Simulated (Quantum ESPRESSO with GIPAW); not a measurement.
# Reading a static ¹⁹F powder pattern: ZnF₂

ZnF₂ in the tetragonal space group P4₂/mnm. The magnetic shielding tensors come from a GIPAW calculation (PBEsol, Quantum ESPRESSO), after the atoms had been relaxed in the given cell. A straight line, fitted to 13 measured shifts of other solids with a scatter of 7.2 ppm, turns shielding into shift; the zero is CFCl₃. The plot shows what the F site would give in a powder that doesn't spin, from the shielding tensor alone; couplings to other nuclei are left out, and 0.66 ppm of broadening is added. The tensor is scaled by the slope of the line, as the shift is.

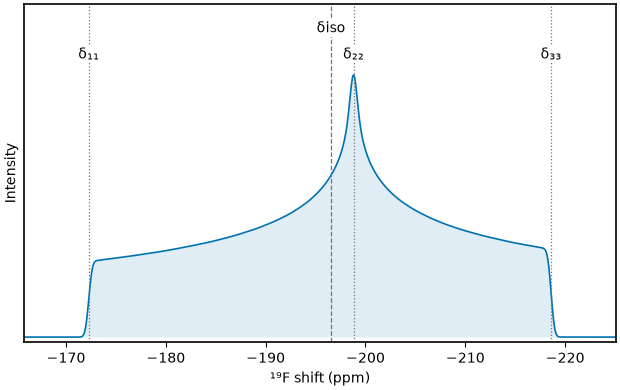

**At which shifts do the tensor's principal values lie?** −172.3, −198.8 and −218.6 ppm: the two ends and the peak between them.

**Where would the line stand under fast magic-angle spinning?** At their mean, −196.6 ppm.

**How large is the span?** 46.3 ppm.

Each F atom has three Zn at 2.02 to 2.04 Å.

Wall times in the study that this comes from, which may hold more runs than are used here (PBEsol, ZnF2, 6 atoms, k-mesh 5×5×7, cutoff 55 Ry), all on 4 MPI ranks of Arm Neoverse V1, shared host:

| program | run | wall time |
| --- | --- | --- |
| Quantum ESPRESSO's pw.x | SCF | 24 s |
| Quantum ESPRESSO's gipaw.x | NMR shieldings | 4.5 min |

Each time is that of one step. Some steps read the files of earlier runs, which need not all be listed here.

[This study's Quantum ESPRESSO runs used a patched development version (8.0dev).]
